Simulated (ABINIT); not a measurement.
# Beyond one shot: WO3 (Pm-3m)

How far does self-consistency move the gap of WO3 (Pm-3m)?

Method: LDA and many-body steps on it, plane waves, in ABINIT 10.8.3.

## 1. The structure

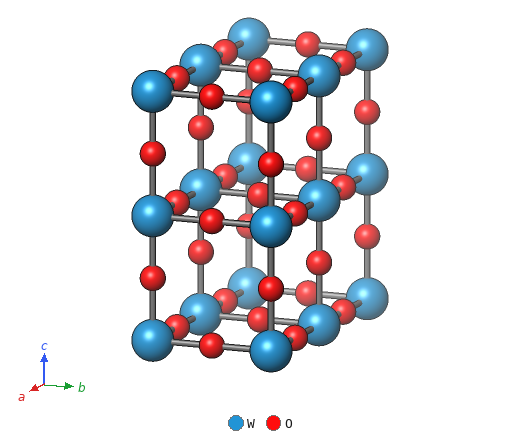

The starting structure, seen slightly off an axis (tungsten blue, oxygen red). 2×1×2 cells are drawn. Some periodic images of atoms are drawn too.

The cell and positions are those that the Materials Project relaxed with its own functionals (PBE, PBE+U or r2SCAN), kept fixed. Spin-orbit coupling is left out unless a step names it.

## 2. Empty states on the mesh, 4×4×4 mesh, 56 bands

This step: ABINIT 10.8.3; DFT, LDA, plane waves, norm-conserving pseudopotentials.

The sums over transitions need many empty states on a uniform mesh; this step solves for them.

run.abi

```
acell 3*1.0 Angstrom
rprim 
  3.806204750000 0.000000000000 0.000000000000
  0.000000000000 3.806204750000 0.000000000000
  0.000000000000 0.000000000000 3.806204750000
ntypat 2
znucl 74 8
natom 4
typat 1 2 2 2
xred 
  0.000000000000 0.000000000000 0.000000000000
  0.000000000000 0.000000000000 0.500000000000
  0.000000000000 0.500000000000 0.000000000000
  0.500000000000 0.000000000000 0.000000000000
pp_dirpath "pseudos"
pseudos "W.upf, O.upf"
ecut 36
ngkpt 4 4 4
nshiftk 1
shiftk 0 0 0
kptopt 1
chksymbreak 0
iscf -2
irdden 1
istwfk *1
nband 56
nbdbuf 4
tolwfr 1e-09
nstep 60
prtvol 0
indata_prefix "in"
outdata_prefix "out"
tmpdata_prefix "tmp"
```

On the command line:

```
$ OMP_NUM_THREADS=1 mpirun -n 8 abinit run.abi > log
```

Numbers of over 12 decimals in the logs are rounded to 6 here.

What it wrote:

```text
.Version 10.8.3 of ABINIT. v10.8.2 released Aug 2026.

 Symmetries : space group Pm -3 m (#221); Bravais cP (primitive cubic)
[... echo of the input left out ...]
== DATASET  1 ==================================================================
-   mpi_nproc: 8, omp_nthreads: 1 (-1 if OMP is not activated)
-    --> not optimal distribution: autoparal keyword recommended in input file <--

--- !DatasetInfo
iteration_state: {dtset: 1, }
dimensions: {natom: 4, nkpt: 10, mband: 56, nsppol: 1, nspinor: 1, nspden: 1, mpw: 3887, }
cutoff_energies: {ecut:  36.0, pawecutdg:  -1.0, }
[...]
1.22088    1.22088    1.48738    1.48738    1.48738    1.49914    1.49914    1.56597
   1.56597    1.56597    1.57204    1.57204    1.57204    1.63408    1.63409    1.64399
 prteigrs : prtvol=0 or 1, do not print more k-points.

== END DATASET(S) ==============================================================
================================================================================

 -outvars: echo values of variables after computation  --------
            nband          56
             nkpt          10
          spgroup         221
 [... the other variables as echoed above ...]

 Calculation completed.
```

Elapsed: 20 s, on 8 MPI ranks of Arm Neoverse N1, shared host; peak memory 0.5 GiB.

Numbers from this step:

```yaml
gap: 0.5374 eV
k_of_the_valence_top: 0.5, 0.5, 0.5
k_of_the_conduction_bottom: 0, 0, 0
least_direct_gap: 1.602 eV
k_points_computed: 10
lowest_point_of_the_top_converged_band_above_the_valence_top: 36.93 eV
```

On this mesh the gap is 0.537 eV.

The density comes from a self-consistent run that is not shown.

## 3. Screening, 4×4×4 mesh, 52 bands, screening to 106.1 eV

The RPA dielectric matrix is built and inverted for each q.

This step: RPA screening on LDA, plane waves, norm-conserving pseudopotentials.

Edit run.abi of step 2 so:

```diff
@@ -22,10 +22,11 @@
 chksymbreak 0
-iscf -2
-irdden 1
 istwfk *1
-nband 56
-nbdbuf 4
-tolwfr 1e-09
-nstep 60
-prtvol 0
+occopt 1
+irdwfk 1
+optdriver 3
+nband 52
+ecuteps 3.9
+inclvkb 2
+awtr 1
+symchi 1
 indata_prefix "in"
```

What it wrote:

```text
.Version 10.8.3 of ABINIT. v10.8.2 released Aug 2026.

 Symmetries : space group Pm -3 m (#221); Bravais cP (primitive cubic)
[... echo of the input left out ...]
== DATASET  1 ==================================================================
-   mpi_nproc: 8, omp_nthreads: 1 (-1 if OMP is not activated)

--- !DatasetInfo
iteration_state: {dtset: 1, }
dimensions: {natom: 4, nkpt: 10, mband: 52, nsppol: 1, nspinor: 1, nspden: 1, mpw: 3887, }
cutoff_energies: {ecut:  36.0, pawecutdg:  -1.0, }
electrons: {nelect:   3.20000000E+01, charge:   0.00000000E+00, occopt:   1.00000000E+00, tsmear:   1.00000000E-02, }

 SCREENING: Calculation of the susceptibility and dielectric matrices

 Based on a program developped by R.W. Godby, V. Olevano, G. Onida, and L. Reining.
 Incorporated in ABINIT by V. Olevano, G.-M. Rignanese, and M. Torrent.
.Using double precision arithmetic ; gwpc =  8

[... cell and pseudopotentials left out ...]
--------------------------------------------------------------------------------

 ==== K-mesh for the wavefunctions ====
 Number of points in the irreducible wedge :    10
[... list of points left out ...]
 Together with 48 symmetry operations and time-reversal symmetry
 yields    64 points in the full Brillouin Zone.

 ==== Q-mesh for the screening function ====
 Number of points in the irreducible wedge :    10
[... list of points left out ...]
 Together with 48 symmetry operations and time-reversal symmetry
 yields    64 points in the full Brillouin Zone.

 setmesh: FFT mesh size selected  =    25x   25x   25
          total number of points  =        15625

 vcoul_init : cutoff-mode = AUXILIARY_FUNCTION
 q-points for optical limit:   1
     1)      0.000010    0.000020    0.000030

- screening: taking advantage of time-reversal symmetry
- Maximum band index for partially occupied states nbvw = 16
- Remaining bands to be divided among processors   nbcw = 36
- Number of bands treated by each node ~4

 Number of electrons calculated from density =   32.0000; Expected =   32.0000
 average of density, n =  0.085996
 r_s =    1.4054
 omega_plasma =   28.2875 [eV]

 calculating chi0 at frequencies [eV] :
  1    0.000000E+00    0.000000E+00
  2    0.000000E+00    2.828747E+01

--------------------------------------------------------------------------------
  q-point number  1        q = ( 0.000000, 0.000000, 0.000000) [r.l.u.]
--------------------------------------------------------------------------------
[... chi0 elements left out ...]
 For q-point:  0.000010 0.000020 0.000030
  dielectric constant =  16.5475
  dielectric constant without local fields =  17.2350

  Average fulfillment of the sum rule on Im[epsilon] for q-point    1 :     43.62  [%]
[... wings left out ...]
  q-point number  2        q = ( 0.250000, 0.000000, 0.000000) [r.l.u.]
--------------------------------------------------------------------------------
[... chi0 elements left out ...]
  Average fulfillment of the sum rule on Im[epsilon] for q-point    2 :     66.24  [%]

 [... 8 further q-points ...]
```

Run time: 18 s. Hardware: 8 MPI ranks; peak memory 1.4 GiB; 2.4 min of CPU time.

Numbers from this step:

| Property | Result |
| --- | --- |
| ε∞ with local fields, on this mesh, along the program's q direction | 16.55 |
| the same without local fields | 17.23 |
| plasma frequency | 28.29 eV |
| plane waves in the screening matrix | 147 |

Local fields lower ε∞ by 4 %. On a Γ-centred mesh this coarse the value itself is usually too large, while a short band sum pulls it down.

## 4. G0W0

The self-energy is evaluated for the states that the input lists, and the levels follow from it, in one-shot runs by the linearised quasiparticle equation.

This step: G0W0 on LDA, plane waves, norm-conserving pseudopotentials.

Edit run.abi of step 3 so:

```diff
@@ -25,8 +25,17 @@
 irdwfk 1
-optdriver 3
+optdriver 4
 nband 52
+gwcalctyp 0
+ecutsigx 36
+symsigma 1
+nkptgw 2
+kptgw 
+  0.5000000000 0.5000000000 0.5000000000
+  0.0000000000 0.0000000000 0.0000000000
+bdgw 
+  14 19
+  14 19
 ecuteps 3.9
-inclvkb 2
-awtr 1
-symchi 1
+irdscr 1
+ppmodel 1
 indata_prefix "in"
```

What it wrote:

```text
.Version 10.8.3 of ABINIT. v10.8.2 released Aug 2026.

 Symmetries : space group Pm -3 m (#221); Bravais cP (primitive cubic)
[... echo of the input left out ...]
== DATASET  1 ==================================================================
-   mpi_nproc: 8, omp_nthreads: 1 (-1 if OMP is not activated)

--- !DatasetInfo
iteration_state: {dtset: 1, }
dimensions: {natom: 4, nkpt: 10, mband: 52, nsppol: 1, nspinor: 1, nspden: 1, mpw: 3887, }
cutoff_energies: {ecut:  36.0, pawecutdg:  -1.0, }
electrons: {nelect:   3.20000000E+01, charge:   0.00000000E+00, occopt:   1.00000000E+00, tsmear:   1.00000000E-02, }

 SIGMA: Calculation of the GW corrections

 Based on a program developped by R.W. Godby, V. Olevano, G. Onida, and L. Reining.
 Incorporated in ABINIT by V. Olevano, G.-M. Rignanese, and M. Torrent.
.Using double precision arithmetic ; gwpc =  8

[... cell and pseudopotentials left out ...]
--------------------------------------------------------------------------------

 ==== K-mesh for the wavefunctions ====
 Number of points in the irreducible wedge :    10
[... list of points left out ...]
 Together with 48 symmetry operations and time-reversal symmetry
 yields    64 points in the full Brillouin Zone.

 ==== Q-mesh for screening function ====
 Number of points in the irreducible wedge :    10
[... list of points left out ...]
 Together with 48 symmetry operations and time-reversal symmetry
 yields    64 points in the full Brillouin Zone.

 vcoul_init : cutoff-mode = AUXILIARY_FUNCTION
 q-points for optical limit:   1
     1)      0.000010    0.000020    0.000030
 setmesh: FFT mesh size selected  =    40x   40x   40
          total number of points  =        64000

 Number of electrons calculated from density =   32.0000; Expected =   32.0000
 average of density, n =  0.085996
 r_s =    1.4054
 omega_plasma =   28.2875 [eV]

 === KS Band Gaps ===
  >>>> For spin  1
   Minimum direct gap =   1.6020 [eV], located at k-point      :   0.0000  0.0000  0.0000
   Fundamental gap    =   0.5376 [eV], Top of valence bands at :   0.5000  0.5000  0.5000
                                       Bottom of conduction at :   0.0000  0.0000  0.0000
 SIGMA fundamental parameters:
 PLASMON POLE MODEL  1
 number of plane-waves for SigmaX                 3887
 number of plane-waves for SigmaC and W            147
 number of plane-waves for wavefunctions          3887
 number of bands                                    52
 number of independent spin polarizations            1
 number of spinorial components                      1
 number of k-points in IBZ                          10
 number of q-points in IBZ                          10
 number of symmetry operations                      48
 number of k-points in BZ                           64
 number of q-points in BZ                           64
 number of frequencies for dSigma/dE                 9
 frequency step for dSigma/dE [eV]                0.25
 number of omega for Sigma on real axis              0
 max omega for Sigma on real axis  [eV]           0.00
 zcut for avoiding poles [eV]                     0.10

 EPSILON^-1 parameters (SCR file):
 dimension of the eps^-1 matrix on file            147
 dimension of the eps^-1 matrix used               147
 number of plane-waves for wavefunctions          3887
 number of bands                                    52
 number of q-points in IBZ                          10
 number of frequencies                               2
 number of real frequencies                          1
 number of imag frequencies                          1

 matrix elements of self-energy operator (all in [eV])

 Perturbative Calculation

--- !SelfEnergy_ee
iteration_state: {dtset: 1, }
kpoint     : [   0.500,    0.500,    0.500, ]
spin       : 1
KS_gap     :    5.462
QP_gap     :    6.837
Delta_QP_KS:    1.375
data: !SigmaeeData |
     Band     E0 <VxcDFT>   SigX SigC(E0)      Z dSigC/dE  Sig(E)    E-E0       E
       14   3.469 -20.303 -25.341   5.541   0.745  -0.342 -19.928   0.374   3.843
       15   3.469 -20.303 -25.341   5.541   0.745  -0.342 -19.928   0.374   3.843
       16   3.469 -20.303 -25.341   5.541   0.745  -0.342 -19.928   0.374   3.843
       17   8.931 -19.316 -12.406  -4.611   0.761  -0.314 -17.566   1.749  10.680
       18   8.931 -19.316 -12.406  -4.611   0.761  -0.314 -17.566   1.749  10.680
       19   8.931 -19.316 -12.406  -4.611   0.761  -0.314 -17.566   1.749  10.680

--- !SelfEnergy_ee
iteration_state: {dtset: 1, }
kpoint     : [   0.000,    0.000,    0.000, ]
spin       : 1
KS_gap     :    1.602
QP_gap     :    2.765
Delta_QP_KS:    1.163
data: !SigmaeeData |
     Band     E0 <VxcDFT>   SigX SigC(E0)      Z dSigC/dE  Sig(E)    E-E0       E
[...]
17   4.007 -16.564 -11.423  -3.331   0.806  -0.240 -15.105   1.459   5.465
       18   4.007 -16.564 -11.423  -3.331   0.806  -0.240 -15.105   1.459   5.465
       19   4.007 -16.564 -11.423  -3.331   0.806  -0.240 -15.105   1.459   5.465

== END DATASET(S) ==============================================================
================================================================================

 -outvars: echo values of variables after computation  --------
           etotal      0.0000000000E+00
            nband          52
             nkpt          10
          spgroup         221
 [... the other variables as echoed above ...]

 Calculation completed.
```

Run time: 5.7 s. Hardware: 8 MPI ranks; peak memory 0.7 GiB.

Numbers from this step:

| Item | Value |
| --- | --- |
| G0W0 gap on the points computed | 1.622 eV |
| starting gap on the mesh | 0.5374 eV |
| k of the valence top | 0.5, 0.5, 0.5 |
| k of the conduction bottom | 0, 0, 0 |
| Z at the valence top | 0.745 |
| Z at the conduction bottom | 0.806 |
| least direct G0W0 gap on the computed points | 2.765 eV |

The gap on the mesh goes from 0.54 eV to 1.62 eV, a correction of +1.08 eV.

## 5. evGW0, cycle 1

This step: evGW0 on LDA, plane waves, norm-conserving pseudopotentials.

Edit run.abi of step 4 so:

```diff
@@ -27,12 +27,28 @@
 nband 52
-gwcalctyp 0
+gwcalctyp 10
 ecutsigx 36
 symsigma 1
-nkptgw 2
+nkptgw 10
 kptgw 
+  0.0000000000 0.0000000000 0.0000000000
+  0.2500000000 0.0000000000 0.0000000000
+  0.5000000000 0.0000000000 0.0000000000
+  0.2500000000 0.2500000000 0.0000000000
+  0.5000000000 0.2500000000 0.0000000000
+  0.5000000000 0.5000000000 0.0000000000
+  0.2500000000 0.2500000000 0.2500000000
+  0.5000000000 0.2500000000 0.2500000000
+  0.5000000000 0.5000000000 0.2500000000
   0.5000000000 0.5000000000 0.5000000000
-  0.0000000000 0.0000000000 0.0000000000
 bdgw 
-  14 19
-  14 19
+  8 25
+  8 25
+  8 25
+  8 25
+  8 25
+  8 25
+  8 25
+  8 25
+  8 25
+  8 25
 ecuteps 3.9
```

What it wrote:

```text
.Version 10.8.3 of ABINIT. v10.8.2 released Aug 2026.

 Symmetries : space group Pm -3 m (#221); Bravais cP (primitive cubic)
[... echo of the input left out ...]
== DATASET  1 ==================================================================
-   mpi_nproc: 8, omp_nthreads: 1 (-1 if OMP is not activated)

--- !DatasetInfo
iteration_state: {dtset: 1, }
dimensions: {natom: 4, nkpt: 10, mband: 52, nsppol: 1, nspinor: 1, nspden: 1, mpw: 3887, }
cutoff_energies: {ecut:  36.0, pawecutdg:  -1.0, }
electrons: {nelect:   3.20000000E+01, charge:   0.00000000E+00, occopt:   1.00000000E+00, tsmear:   1.00000000E-02, }

 SIGMA: Calculation of the GW corrections

 Based on a program developped by R.W. Godby, V. Olevano, G. Onida, and L. Reining.
 Incorporated in ABINIT by V. Olevano, G.-M. Rignanese, and M. Torrent.
.Using double precision arithmetic ; gwpc =  8

[... cell and pseudopotentials left out ...]
--------------------------------------------------------------------------------

 ==== K-mesh for the wavefunctions ====
 Number of points in the irreducible wedge :    10
[... list of points left out ...]
 Together with 48 symmetry operations and time-reversal symmetry
 yields    64 points in the full Brillouin Zone.

 ==== Q-mesh for screening function ====
 Number of points in the irreducible wedge :    10
[... list of points left out ...]
 Together with 48 symmetry operations and time-reversal symmetry
 yields    64 points in the full Brillouin Zone.

 vcoul_init : cutoff-mode = AUXILIARY_FUNCTION
 q-points for optical limit:   1
     1)      0.000010    0.000020    0.000030
 setmesh: FFT mesh size selected  =    40x   40x   40
          total number of points  =        64000

 Number of electrons calculated from density =   32.0000; Expected =   32.0000
[...]
spin       : 1
KS_gap     :    4.615
QP_gap     :    5.901
Delta_QP_KS:    1.286
data: !SigmaeeData |
     Band     E_DFT   <VxcDFT>   E(N-1)  <Hhartree>   SigX  SigC[E(N-1)]    Z     dSigC/dE  Sig[E(N)]  DeltaE  E(N)_pert E(N)_diago
[...]
--- !SelfEnergy_ee
iteration_state: {dtset: 1, }
kpoint     : [   0.500,    0.500,    0.500, ]
spin       : 1
KS_gap     :    5.462
QP_gap     :    6.837
Delta_QP_KS:    1.375
data: !SigmaeeData |
     Band     E_DFT   <VxcDFT>   E(N-1)  <Hhartree>   SigX  SigC[E(N-1)]    Z     dSigC/dE  Sig[E(N)]  DeltaE  E(N)_pert E(N)_diago
[...]
24    17.140   -11.596    17.140    28.737    -5.397    -4.706     0.810    -0.235   -10.387     1.209    18.350    18.834
       25    17.140   -11.596    17.140    28.737    -5.397    -4.706     0.810    -0.235   -10.387     1.209    18.350    18.834

 New Fermi energy :        1.798439E-01 Ha ,    4.893803E+00 eV

 === QP Band Gaps ===
  >>>> For spin  1
   Minimum direct gap =   3.0203 [eV], located at k-point      :   0.0000  0.0000  0.0000
   Fundamental gap    =   1.8446 [eV], Top of valence bands at :   0.5000  0.5000  0.5000
                                       Bottom of conduction at :   0.0000  0.0000  0.0000

 writing QP data on file : out_QPS

 Convergence of QP corrections
 >>>>> For spin  1 <<<<<
.  kptgw no:  1; Maximum DeltaE = (   0.277   0.001) for band index: 13
.  kptgw no:  2; Maximum DeltaE = (   0.135   0.010) for band index: 13
.  kptgw no:  3; Maximum DeltaE = (   0.056   0.004) for band index: 13
[...]
.  kptgw no:  9; Maximum DeltaE = (   0.307  -0.000) for band index: 15
.  kptgw no: 10; Maximum DeltaE = (   0.374   0.000) for band index: 14

== END DATASET(S) ==============================================================
================================================================================

 -outvars: echo values of variables after computation  --------
           etotal      0.0000000000E+00
            nband          52
             nkpt          10
          spgroup         221
 [... the other variables as echoed above ...]

 Calculation completed.
```

Run time: 75 s. Hardware: 8 MPI ranks; peak memory 2.7 GiB; 10 min of CPU time.

Numbers from this step:

```yaml
quasiparticle_gap_on_the_mesh: 1.845 eV
gap_of_the_density_functional_on_the_mesh: 0.5374 eV
k_of_the_valence_top: 0.5, 0.5, 0.5
k_of_the_conduction_bottom: 0, 0, 0
z_at_the_valence_top: 0.745
z_at_the_conduction_bottom: 0.806
least_direct_quasiparticle_gap_on_the_computed_points: 3.02 eV
```

Against G0W0 in ABINIT (4×4×4 mesh, 52 bands, screening to 106.1 eV, Godby-Needs plasmon pole), the gap moves by +0.223 eV. This first cycle still uses the starting levels; it takes the full correction, at all points of the mesh, and its linearised value is 1.622 eV.

## 6. evGW0, cycle 2

The corrected levels of the last cycle go back in.

Edit run.abi of step 5 so:

```diff
@@ -56,2 +56,3 @@
 ppmodel 1
+irdqps 1
 indata_prefix "in"
```

What it wrote:

```text
.Version 10.8.3 of ABINIT. v10.8.2 released Aug 2026.

 Symmetries : space group Pm -3 m (#221); Bravais cP (primitive cubic)
[... echo of the input left out ...]
== DATASET  1 ==================================================================
-   mpi_nproc: 8, omp_nthreads: 1 (-1 if OMP is not activated)

--- !DatasetInfo
iteration_state: {dtset: 1, }
dimensions: {natom: 4, nkpt: 10, mband: 52, nsppol: 1, nspinor: 1, nspden: 1, mpw: 3887, }
cutoff_energies: {ecut:  36.0, pawecutdg:  -1.0, }
[...]
.  kptgw no:  3; Maximum DeltaE = (  -0.128   0.001) for band index: 18
[...]
.  kptgw no:  9; Maximum DeltaE = (  -0.100  -0.009) for band index: 17
.  kptgw no: 10; Maximum DeltaE = (  -0.132  -0.001) for band index: 17

== END DATASET(S) ==============================================================
================================================================================

 -outvars: echo values of variables after computation  --------
           etotal      0.0000000000E+00
            nband          52
             nkpt          10
          spgroup         221
 [... the other variables as echoed above ...]

 Calculation completed.
```

It took 76 s on 8 MPI ranks; peak memory 2.7 GiB; 10 min of CPU time.

This step gave:

| Property | Result |
| --- | --- |
| quasiparticle gap on the mesh | 1.755 eV |
| gap of the density functional on the mesh | 0.5374 eV |
| k of the valence top | 0.5, 0.5, 0.5 |
| k of the conduction bottom | 0, 0, 0 |
| least direct quasiparticle gap on the computed points | 2.915 eV |

Against the cycle before, the gap moves by −0.090 eV.

(Continued in part 2 of 3.)

[Paths, hosts, dates, memory and timing lines, banners, echoed tables and standing remarks are left out of the program output.]

[Logs are printed without paths, hosts, clocks, repeated set-up lines and the standing remarks that a program may print on its own settings, such as how far it seeks lower states.]

[Runs of the session that timed out or met a known fault of the program may be left out.]

[Hosts, paths, dates, database ids (printed as entryN), source tags and the programs' standing remarks are cut or masked in the printed files.]

[G0W0 gaps are taken among the corrected bands and points alone; a level outside them can change the order at an edge.]

[Where the unnamed code stands beside ABINIT at settings called matched, ABINIT's density can come from a denser mesh and the files from another edition; pairs whose starting gaps differed by over 0.03 eV were left out, so agreement reads better than it is.]
